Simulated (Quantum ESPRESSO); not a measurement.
# NaHO: band edges, effective masses and transport

How do electrons and holes move in NaHO? Find the band edges, their curvature and the transport coefficients against doping.

Program: Quantum ESPRESSO 7.5. Level of theory: DFT PBEsol, scalar-relativistic, plane waves, GBRV ultrasoft pseudopotentials. Results are calculated unless marked as measured.

### Step 1. The starting structure

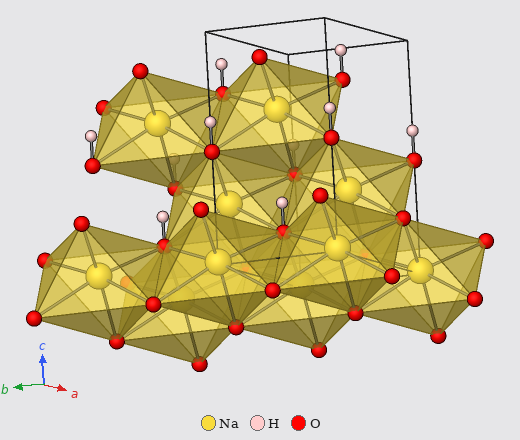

The cell as given, from a free direction (sodium yellow, hydrogen pink, oxygen red). 1×2×1 cells are drawn. This picture shows the conventional cell, with its axes. Some periodic images of atoms are drawn too.

### Step 2. A first look on a coarse mesh

A coarse mesh with broad smearing shows cheaply whether there is a gap and how far the cell is from rest. The later settings follow from it.

File probe.in:

```
&CONTROL
  calculation = 'scf'
  prefix      = 'x'
  outdir      = './tmp'
  pseudo_dir  = './pseudo'
  tprnfor     = .true.
  tstress     = .true.
  verbosity   = 'high'
/
&SYSTEM
  ibrav       = 0
  nat         = 3
  ntyp        = 3
  ecutwfc     = 45.0
  ecutrho     = 270.0
  occupations = 'smearing'
  smearing    = 'gaussian'
  degauss     = 0.01
/
&ELECTRONS
  conv_thr         = 1.0d-07
  mixing_beta      = 0.7
  electron_maxstep = 100
/
ATOMIC_SPECIES
 Na     22.9898  Na.upf
 H       1.0080  H.upf
 O      15.9990  O.upf
CELL_PARAMETERS angstrom
     1.905653039    1.100229295    2.540512000
    -1.905653039    1.100229295    2.540512000
     0.000000000   -2.200458591    2.540512000
ATOMIC_POSITIONS crystal
 Na     0.014030000   0.014030000   0.014030000
 H      0.613306000   0.613306000   0.613306000
 O      0.485869000   0.485869000   0.485869000
K_POINTS automatic
 6 6 6 0 0 0
```

Run with:

```
OMP_NUM_THREADS=1 mpirun -n 4 pw.x -nk 4 -in probe.in > probe.out
```

Log:

```text
Program PWSCF v.7.5

     This program is part of the open-source Quantum ESPRESSO suite
     for quantum simulation of materials; please cite
         "P. Giannozzi et al., J. Phys.:Condens. Matter 21 395502 (2009);
         "P. Giannozzi et al., J. Phys.:Condens. Matter 29 465901 (2017);
         "P. Giannozzi et al., J. Chem. Phys. 152 154105 (2020);
     in publications or presentations arising from this work. More details at

     Message from routine setup:
     using ibrav=0 with symmetry is DISCOURAGED, use correct ibrav instead

     G-vector sticks info
     --------------------
     sticks:   dense  smooth     PW     G-vecs:    dense   smooth      PW
     Sum         813     541    173                16213     8817    1619

     Using Slab Decomposition

     bravais-lattice index     =            0
     lattice parameter (alat)  =       6.3513  a.u.
     unit-cell volume          =     215.6732 (a.u.)^3
     number of atoms/cell      =            3
     number of atomic types    =            3
     number of electrons       =        16.00
     number of Kohn-Sham states=           12
     kinetic-energy cutoff     =      45.0000  Ry
     charge density cutoff     =     270.0000  Ry
     scf convergence threshold =      1.0E-07
     mixing beta               =       0.7000
     number of iterations used =            8  plain     mixing
     Exchange-correlation= SLA  PW   PSX  PSC
                           (   1   4  10   8   0   0   0)

     celldm(1)=   6.351341  celldm(2)=   0.000000  celldm(3)=   0.000000
     celldm(4)=   0.000000  celldm(5)=   0.000000  celldm(6)=   0.000000

     crystal axes: (cart. coord. in units of alat)
               a(1) = (   0.566992   0.327353   0.755883 )
               a(2) = (  -0.566992   0.327353   0.755883 )
               a(3) = (   0.000000  -0.654706   0.755883 )

     reciprocal axes: (cart. coord. in units 2 pi/alat)
               b(1) = (  0.881846  0.509134  0.440985 )
               b(2) = ( -0.881846  0.509134  0.440985 )
               b(3) = (  0.000000 -1.018268  0.440985 )

     PseudoPot. # 1 for Na read from file:
     ./pseudo/Na.upf
     Pseudo is Ultrasoft, Zval =  9.0
     Using radial grid of  819 points,  5 beta functions with:
                l(1) =   0
                l(2) =   0
                l(3) =   1
                l(4) =   1
                l(5) =   2
     Q(r) pseudized with  8 coefficients,  rinner =    1.250   1.250   1.250
                                                       1.250   1.250

     PseudoPot. # 2 for H  read from file:
     ./pseudo/H.upf
     Pseudo is Ultrasoft, Zval =  1.0
     Using radial grid of  615 points,  2 beta functions with:
                l(1) =   0
                l(2) =   0
     Q(r) pseudized with  8 coefficients,  rinner =    0.700

     PseudoPot. # 3 for O  read from file:
     ./pseudo/O.upf
     Pseudo is Ultrasoft + core correction, Zval =  6.0
     Using radial grid of  737 points,  5 beta functions with:
                l(1) =   0
                l(2) =   0
                l(3) =   1
                l(4) =   1
                l(5) =   2
     Q(r) pseudized with  8 coefficients,  rinner =    0.900   0.900   0.900
                                                       0.900   0.900

     atomic species   valence    mass     pseudopotential
     Na                9.00    22.98980     Na( 1.00)
     H                 1.00     1.00800     H ( 1.00)
     O                 6.00    15.99900     O ( 1.00)

      6 Sym. Ops. (no inversion) found

                                    s                        frac. trans.

      isym =  1     identity

 cryst.   s( 1) = (     1          0          0      )
                  (     0          1          0      )
                  (     0          0          1      )

 cart.    s( 1) = (  1.0000000 -0.0000000 -0.0000000 )
                  (  0.0000000  1.0000000 -0.0000000 )
                  ( -0.0000000 -0.0000000  1.0000000 )

      isym =  2     120 deg rotation - cryst. axis [0,0,1]

 cryst.   s( 2) = (     0          1          0      )
                  (     0          0          1      )
                  (     1          0          0      )

 cart.    s( 2) = ( -0.5000000 -0.8660254 -0.0000000 )
                  (  0.8660254 -0.5000000 -0.0000000 )
                  (  0.0000000  0.0000000  1.0000000 )

      isym =  3     120 deg rotation - cryst. axis [0,0,-1]

 cryst.   s( 3) = (     0          0          1      )
                  (     1          0          0      )
                  (     0          1          0      )

 cart.    s( 3) = ( -0.5000000  0.8660254  0.0000000 )
                  ( -0.8660254 -0.5000000 -0.0000000 )
                  (  0.0000000 -0.0000000  1.0000000 )

      isym =  4     inv. 180 deg rotation - cart. axis [1,0,0]

 cryst.   s( 4) = (     0          1          0      )
                  (     1          0          0      )
                  (     0          0          1      )

 cart.    s( 4) = ( -1.0000000 -0.0000000 -0.0000000 )
                  ( -0.0000000  1.0000000 -0.0000000 )
                  (  0.0000000 -0.0000000  1.0000000 )

      isym =  5     inv. 180 deg rotation - cryst. axis [0,1,0]

 cryst.   s( 5) = (     1          0          0      )
                  (     0          0          1      )
                  (     0          1          0      )

 cart.    s( 5) = (  0.5000000  0.8660254  0.0000000 )
                  (  0.8660254 -0.5000000 -0.0000000 )
                  ( -0.0000000 -0.0000000  1.0000000 )

      isym =  6     inv. 180 deg rotation - cryst. axis [1,1,0]

 cryst.   s( 6) = (     0          0          1      )
                  (     0          1          0      )
                  (     1          0          0      )

 cart.    s( 6) = (  0.5000000 -0.8660254 -0.0000000 )
                  ( -0.8660254 -0.5000000 -0.0000000 )
                  (  0.0000000  0.0000000  1.0000000 )

   Cartesian axes

     site n.     atom                  positions (alat units)
         1        Na     tau(   1) = (  -0.0000000  -0.0000000   0.0318151  )
         2        H      tau(   2) = (   0.0000000  -0.0000000   1.3907631  )
         3        O      tau(   3) = (   0.0000000  -0.0000000   1.1017806  )

   Crystallographic axes

     site n.     atom                  positions (cryst. coord.)
         1        Na     tau(   1) = (  0.0140300  0.0140300  0.0140300  )
         2        H      tau(   2) = (  0.6133060  0.6133060  0.6133060  )
         3        O      tau(   3) = (  0.4858690  0.4858690  0.4858690  )

[...]
occupation numbers
[...]
k =-0.0000 0.6788-0.0735 (  1100 PWs)   bands (ev):

[...]
occupation numbers
[...]
k =-0.0000 0.5091 0.0000 (  1100 PWs)   bands (ev):

[...]
k =-0.0000 0.3394 0.0735 (  1088 PWs)   bands (ev):

[...]
k =-0.1470-0.0849 0.3675 (  1101 PWs)   bands (ev):

[...]
k =-0.1470 0.7637 0.0000 (  1105 PWs)   bands (ev):

[...]
k =-0.1470 0.5940 0.0735 (  1096 PWs)   bands (ev):

[...]
k =-0.1470 0.4243 0.1470 (  1102 PWs)   bands (ev):

[...]
k = 0.5879 0.3394-0.3675 (  1095 PWs)   bands (ev):

[...]
k = 0.5879 0.1697-0.2940 (  1091 PWs)   bands (ev):

[...]
k = 0.5879-0.0000-0.2205 (  1092 PWs)   bands (ev):

[...]
occupation numbers
[...]
k = 0.4409 0.2546-0.2205 (  1094 PWs)   bands (ev):

[...]
occupation numbers
[...]
k = 0.0000-0.0000 0.4410 (  1117 PWs)   bands (ev):

[...]
occupation numbers
[...]
k =-0.0000 0.8486 0.0735 (  1107 PWs)   bands (ev):

[...]
occupation numbers
[...]
k =-0.0000 0.6788 0.1470 (  1101 PWs)   bands (ev):

   -47.4492 -19.5916 -19.5721 -19.5491 -15.1312  -3.1023   0.4076   0.9615
     9.6370  11.1819  12.3627  15.1663

     occupation numbers
     1.0000   1.0000   1.0000   1.0000   1.0000   1.0000   1.0000   1.0000
     0.0000   0.0000   0.0000   0.0000

          k = 0.7349 0.4243-0.2940 (  1100 PWs)   bands (ev):

   -47.4484 -19.6150 -19.5524 -19.5506 -15.0816  -3.4463   0.8691   0.9025
     9.0037  11.1800  13.5152  14.8489

     occupation numbers
     1.0000   1.0000   1.0000   1.0000   1.0000   1.0000   1.0000   1.0000
     0.0000   0.0000   0.0000   0.0000

          k = 0.7349 0.2546-0.2205 (  1098 PWs)   bands (ev):

   -47.4487 -19.5963 -19.5616 -19.5581 -15.1079  -3.2482   0.6414   0.8207
     9.5905  11.4694  12.4163  14.3420

     occupation numbers
     1.0000   1.0000   1.0000   1.0000   1.0000   1.0000   1.0000   1.0000
     0.0000   0.0000   0.0000   0.0000

          k =-0.0000 0.0000-0.6615 (  1108 PWs)   bands (ev):

   -47.4480 -19.6290 -19.5481 -19.5481 -15.0440  -3.6107   0.9632   0.9632
     8.6197  11.3251  14.6526  14.6526

     occupation numbers
     1.0000   1.0000   1.0000   1.0000   1.0000   1.0000   1.0000   1.0000
     0.0000   0.0000   0.0000   0.0000

     the Fermi energy is     3.3594 ev

!    total energy              =    -128.67734454 Ry
     estimated scf accuracy    <       0.00000004 Ry
     smearing contrib. (-TS)   =      -0.00000000 Ry
     internal energy E=F+TS    =    -128.67734454 Ry

     The total energy is F=E-TS. E is the sum of the following terms:
     one-electron contribution =     -83.75451652 Ry
     hartree contribution      =      47.17115455 Ry
     xc contribution           =     -22.08923354 Ry
     ewald contribution        =     -70.00474903 Ry

     convergence has been achieved in   7 iterations

     Forces acting on atoms (cartesian axes, Ry/au):

     atom    1 type  1   force =    -0.00000000   -0.00000000    0.00303436
     atom    2 type  2   force =    -0.00000000    0.00000000    0.02417895
     atom    3 type  3   force =    -0.00000000    0.00000000   -0.02721331
     The non-local contrib.  to forces
     atom    1 type  1   force =    -0.00000000    0.00000000   -0.17408619
     atom    2 type  2   force =    -0.00000000    0.00000000   -0.23086530
     atom    3 type  3   force =     0.00000000   -0.00000000    1.49348138
     The ionic contribution  to forces
     atom    1 type  1   force =    -0.00000000    0.00000000   -0.29220357
     atom    2 type  2   force =    -0.00000000   -0.00000000    2.90785474
     atom    3 type  3   force =     0.00000000   -0.00000000   -2.61565117
     The local contribution  to forces
     atom    1 type  1   force =    -0.00000000    0.00000000    0.46929664
     atom    2 type  2   force =     0.00000000    0.00000000   -2.65274880
     atom    3 type  3   force =    -0.00000000    0.00000000    1.10161139
     The core correction contribution to forces
     atom    1 type  1   force =     0.00000000    0.00000000    0.00000000
     atom    2 type  2   force =     0.00000000    0.00000000    0.00000000
     atom    3 type  3   force =    -0.00000000    0.00000000   -0.00668213
     The Hubbard contrib.    to forces
     atom    1 type  1   force =     0.00000000    0.00000000    0.00000000
     atom    2 type  2   force =     0.00000000    0.00000000    0.00000000
     atom    3 type  3   force =     0.00000000    0.00000000    0.00000000
     The SCF correction term to forces
     atom    1 type  1   force =     0.00000000   -0.00000000    0.00005668
     atom    2 type  2   force =    -0.00000000    0.00000000   -0.00003248
     atom    3 type  3   force =     0.00000000    0.00000000    0.00005643

     Total force =     0.036529     Total SCF correction =     0.000086

     Computing stress (Cartesian axis) and pressure

          total   stress  (Ry/bohr**3)                   (kbar)     P=      -10.51
  -0.00014411   0.00000000  -0.00000000          -21.20        0.00       -0.00
  -0.00000000  -0.00014411  -0.00000000           -0.00      -21.20       -0.00
  -0.00000000  -0.00000000   0.00007394           -0.00       -0.00       10.88

     kinetic stress (kbar)  15299.98      0.00      0.00
                                0.00  15299.98      0.00
                                0.00      0.00  14225.06

     local   stress (kbar)  21153.04     -0.00     -0.00
                               -0.00  21153.04      0.00
                               -0.00      0.00  22842.73

     nonloc. stress (kbar) -26650.99     -0.00      0.00
                               -0.00 -26650.99     -0.00
                               -0.00     -0.00 -26843.47

     hartree stress (kbar)  11161.50      0.00     -0.00
                                0.00  11161.50     -0.00
                               -0.00     -0.00   9851.21

     exc-cor stress (kbar)  -4578.87      0.00      0.00
                                0.00  -4578.87     -0.00
                                0.00     -0.00  -4574.70

     corecor stress (kbar)   -185.27      0.00     -0.00
                                0.00   -185.27      0.00
                               -0.00      0.00   -182.70

     ewald   stress (kbar) -16220.59     -0.00     -0.00
                               -0.00 -16220.59     -0.00
                               -0.00     -0.00 -15307.24

     hubbard stress (kbar)      0.00      0.00      0.00
                                0.00      0.00      0.00
                                0.00      0.00      0.00

     DFT-D   stress (kbar)      0.00      0.00      0.00
[...]
XDM     stress (kbar)      0.00      0.00      0.00
[...]
dft-nl  stress (kbar)      0.00      0.00      0.00
                                0.00      0.00      0.00
                                0.00      0.00      0.00

     TS-vdW  stress (kbar)      0.00      0.00      0.00
                                0.00      0.00      0.00
                                0.00      0.00      0.00

     MDB     stress (kbar)      0.00      0.00      0.00
                                0.00      0.00      0.00
                                0.00      0.00      0.00

     3D-RISM stress (kbar)      0.00      0.00      0.00
                                0.00      0.00      0.00
                                0.00      0.00      0.00

     Writing all to output data dir ./tmp/x.save/ :
     XML data file, charge density, pseudopotentials, collected wavefunctions

   JOB DONE.
```

Elapsed: 2.2 s, on 4 MPI ranks of AMD EPYC 9R45 (Zen 5), shared host; peak memory 0.08 GiB.

A gap read on the k-mesh alone can miss the band edges.

This step gave:

- free energy: -1750.7445 eV
- energy per atom: -583.5815 eV
- volume per atom: 10.65 Å³
- pressure: -1.051 GPa
- gap on the ground-state mesh: 3.206 eV

Force by atom:

```csv
atom,x (eV/Å),y (eV/Å),z (eV/Å),size
Na1,0.000,0.000,0.078,0.078
H2,0.000,0.000,0.622,0.622
O3,0.000,0.000,-0.700,0.700
```

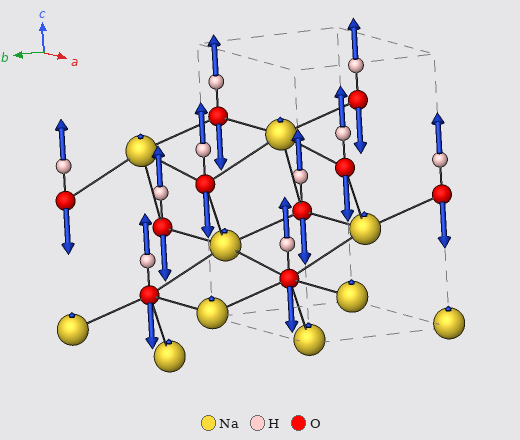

Force as arrows, the longest 0.700 eV/Å. Bonds to atoms that aren't drawn are left out. 1×2×1 conventional cells are drawn. Some periodic images of atoms are drawn too.

The cell starts stretched (-1.1 GPa), and the mesh shows a gap of 3.21 eV.

(Continued in part 2 of 5.)

[Launcher and loader lines and one remark on files are left out of these logs.]

[Logs are printed without paths, hosts, clocks, repeated set-up lines and the standing remarks that a program may print on its own settings, such as how far it seeks lower states.]

[Hosts, paths, dates, database ids (printed as entryN), source tags and the programs' standing remarks are cut or masked in the printed files.]
